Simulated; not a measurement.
**Single-point calculation of AlN**

- system: AlN (4 atoms in the cell)
- method: DFT PBEsol, scalar-relativistic, plane waves, PAW, no spin polarisation

The structure derives from a Materials Project entry. Figures and captions count atoms from 1; the log counts them from 0 in places.

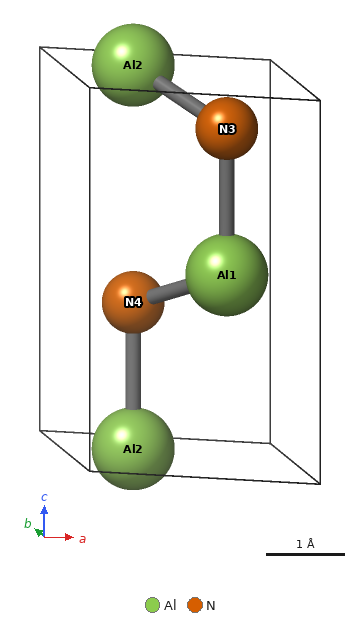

Figure 1. The input geometry (ball-and-stick view of the cell of the calculation, seen slightly off an axis; atoms are numbered from 1 in the order of the input). An atom can appear more than once, as a periodic image.

Input file
```yaml
crystal:
  lattice:
    - [3.128588136, 0.0, 0.0]
    - [-1.564294068, 2.7094368037, 0.0]
    - [0.0, 0.0, 5.016955]
  atoms:
    - { symbol: Al, position: [0.66666667, 0.33333333, 0.499287] }
    - { symbol: Al, position: [0.33333333, 0.66666667, 0.999287] }
    - { symbol: "N", position: [0.66666667, 0.33333333, 0.880713] }
    - { symbol: "N", position: [0.33333333, 0.66666667, 0.380713] }
basis:
  ecutwfc: 420
kpoints:
  mp_grid: { grid: [6, 6, 4] }
hamiltonian:
  xc: pbesol
scf:
  occupations: { method: gaussian, width: 0.1 }
output:
  forces: true
  stress: true
  eigenvalues: true
```

Launch command:
```bash
dft run input.yaml --threads 8 --pin off --max-ram 16384MiB --backend cpu --events-out ev --progress --plain --runs-dir out
```

Log
```
Engine: dft, aarch64-unknown-linux-gnu
Pseudopotentials: kind: paw
Pseudopotential: Al, paw, valence charge 3, recommended cutoff 420 eV (normal), Al.paw
Pseudopotential: N, paw, valence charge 5, recommended cutoff 420 eV (normal), N.paw
Functional definition: PBEsol
  exchange = pbesol_x
  correlation = pbesol_c
Crystal: 4 atoms, lattice volume = 42.527 Å³
Basis set: ecut = 420 eV, 833 PW (Γ), exchange–correlation on 48×48×72 points (8 copies of the dense FFT grid, shifted against one another)
Bands: 12, of which v1, the nominal top of the filled ones, is band 8 counted from 1 (7 counted from 0)
Symmetry: 12 space group operations
Space group: P63mc (ITA 186), of the structure as read, at distance tolerance 3.5e-5 Å
k-points: 21 of 144 (time reversal used)
Non-local potential: Al, projectors of the file, l = 0: 2, l = 1: 2, l = 2: 1
Non-local potential: N, projectors of the file, l = 0: 2, l = 1: 2, l = 2: 1
PAW form: soft (Blöchl's): semilocal exchange-correlation on the pseudo side does not see the compensation charge
PAW frozen core: Al, regenerated for the run's functional, and the local potential with it (the file was generated under x = pbe(κ = 0.804, μ = 0.2195149727645171), c = pbe(β = 0.06672455060314922))
PAW frozen core: N, regenerated for the run's functional, and the local potential with it (the file was generated under x = pbe(κ = 0.804, μ = 0.2195149727645171), c = pbe(β = 0.06672455060314922))
PAW one-centre angular grid: Al, 110 points (default); XC on 64 Gauss nodes
PAW one-centre angular grid: N, 110 points (default); XC on 64 Gauss nodes
Initial density: superposition of atomic densities (neutral atoms: chi_scale 0, normalization atom), corrected by the library's trained network
Initial wavefunctions: pseudopotential atomic-orbital guess
Functional: x = pbesol(κ = 0.804, μ = 0.12345679012345678), c = pbesol(β = 0.046)
SCF iter   1: F=—  HF=-1811.922269 eV  |F-HF|=—  |Δ(HF+E_count)|=         —  Δρ=1.02e-2  dr2=4.77e-2  ethr=1.77e-3  ⟨swp⟩=5.2  Hψ=1594  notcnv=0
preconditioner: auto → none  [insulator: Δε(μ)=3.889 eV  Ē_g=12.815 eV  σ=0.100 eV  W_gap=1.00  n_scr=2 (ndim 8)  ℏωp=22.8 eV  f_vac=0.000  D(μ)=0.00/eV (n_scr^D=0)  ε∞_Penn≈4.2]
SCF iter   2: F=—  HF=-1811.908769 eV  |F-HF|=—  |Δ(HF+E_count)|=   1.35e-2  Δρ=1.27e-3  dr2=7.38e-4  ethr=2.98e-4  ⟨swp⟩=2.5  Hψ=555  notcnv=0
SCF iter   3: F=—  HF=-1811.908624 eV  |F-HF|=—  |Δ(HF+E_count)|=   1.45e-4  Δρ=4.69e-4  dr2=5.19e-5  ethr=4.61e-6  ⟨swp⟩=2.1  Hψ=400  notcnv=0
SCF iter   4: F=—  HF=-1811.908466 eV  |F-HF|=—  |Δ(HF+E_count)|=   1.58e-4  Δρ=2.20e-5  dr2=8.60e-8  ethr=6.25e-10  ⟨swp⟩=4.8  Hψ=1496  notcnv=0
iter 5 did not close the SCF: its close was put off for the readings that it lacked (scf_convergence_deferred on its scf_iter line)
SCF iter   5: F=-1811.908466 eV  HF=-1811.908466 eV  |F-HF|=1.38e-10  |Δ(HF+E_count)|=   3.26e-8  Δρ=1.50e-6  dr2=4.23e-10  ethr=5.38e-10  ⟨swp⟩=2.4  Hψ=424  notcnv=0
SCF iter   6: F=-1811.908466 eV  HF=-1811.908466 eV  |F-HF|=5.91e-12  |Δ(HF+E_count)|=  2.04e-10  Δρ=2.86e-7  dr2=1.96e-11  ethr=2.64e-12  ⟨swp⟩=1.0  Hψ=735  notcnv=0
SCF 1 converged in 6 iterations: F = -1811.908466 eV  dr2 = 1.96e-11
  greatest PAW one-centre occupation: 0.784 electrons in one spin orbital (limit 2), on the N atom at site 3 (counted from 0), in its partial waves of l = 0
SCF converged after 6 iterations
Free energy (F): -1811.908466 eV
Harris-Foulkes:  -1811.908466 eV  (|F-HF|=5.91e-12)
Internal energy: -1811.908466 eV  (E = F + TS)
E sigma→0 (E₀):  -1811.908466 eV
Fermi energy:    8.839399 eV
--- Per-component energies (eV) ---
  E_band       = 26.327817
  E_kinetic    = 316.084559
  E_local      = -449.113752  (includes V_loc(G=0)·N_el)
  E_nonlocal   = 110.962345
  E_hartree    = 154.568317
  E_xc         = -200.950318
  E_vxc        = -214.383873  (∫ρ·V_xc dr)
  E_paw        = -1155.256545  (= ΣΔE_a)
  E_vpaw       = -46.358289  (= ΣTr[D̂ρ^β])
  E_aug_tail   = 0.000188  (compensation charges beyond the density's cutoff)
  E_ewald      = -588.297735
  E_core_change = 0.094476  (= ΣΔE_core)
  E_smearing   = -0.000000  (= −TS)
  E_closure    = -0.000000  (closes the sum)
  Σ components = -1811.908466   (vs F -1811.908466, Δ=0.00e0)
--- Forces (eV/Å), atoms counted from 1 ---
  atom   1  Al     0.00000000     0.00000000    -0.00719773
  atom   2  Al     0.00000000    -0.00000000    -0.00719773
  atom   3  N      0.00000000    -0.00000000     0.00719468
  atom   4  N     -0.00000000     0.00000000     0.00719468
  max |Σ_I F_I| component: 6.09e-6 eV/Å
--- Stress (GPa, compression-positive) ---
       -3.067449       0.000000      -0.000000
       -0.000000      -3.067449      -0.000000
       -0.000000      -0.000000      -3.259151
  P = ⅓ Tr σ = -3.1313 GPa (-31.313 kbar)
--- Band table (eV; the first three rows and the last of 21) ---
  k-point 0: bands = ["-8.1852", "-6.0677", "0.8902", "6.0118", "6.0118", "6.6563", "6.6563", "6.8554", "10.8234", "13.2881", "17.2113", "17.7877"]
  k-point 1: bands = ["-7.9516", "-6.4947", "1.6795", "5.6388", "6.1012", "6.1012", "6.5573", "6.5573", "11.7969", "13.4033", "16.8810", "17.7602"]
  k-point 2: bands = ["-7.3097", "-7.3097", "3.5253", "3.5253", "6.3248", "6.3248", "6.3248", "6.3248", "13.0913", "13.0913", "16.9282", "16.9282"]
  k-point 20: bands = ["-5.6668", "-5.6668", "2.0432", "2.0432", "3.0174", "3.0174", "6.0634", "6.0634", "14.0856", "14.0856", "14.4656", "14.4656"]
```

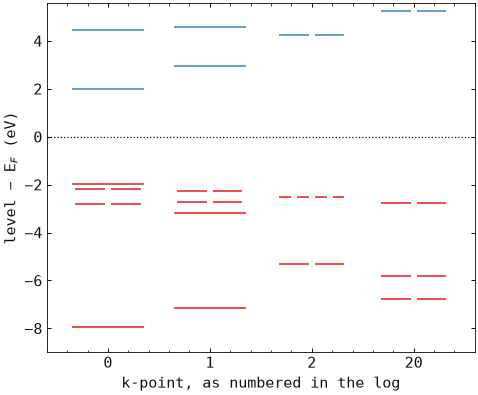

Figure 2. Kohn–Sham levels near the Fermi level (dotted) at the few k-points that the log prints; levels within 0.02 eV of each other stand side by side. Among these points the highest filled and lowest empty levels are 3.97 eV apart, which is the gap on the mesh.

Key numbers

```tsv
quantity	value
outcome	converged
space group (tolerance 0.01 Å)	P6₃mc (186)
electrons treated	16
free energy	−1811.9085 eV
Fermi energy	8.839 eV
gap on the k-point mesh	3.97 eV
pressure	−3.13 GPa
largest force (length of the vector)	0.007 eV/Å
hardware	8 threads of Arm Neoverse V1, 24 GiB of memory available, shared host
peak memory	0.31 GiB
```

Cost: the PBEsol single point behind this (4 atoms in its input) took 0.4 s of wall time on 8 threads of Arm Neoverse V1. The machine was shared, and the program was a development build.
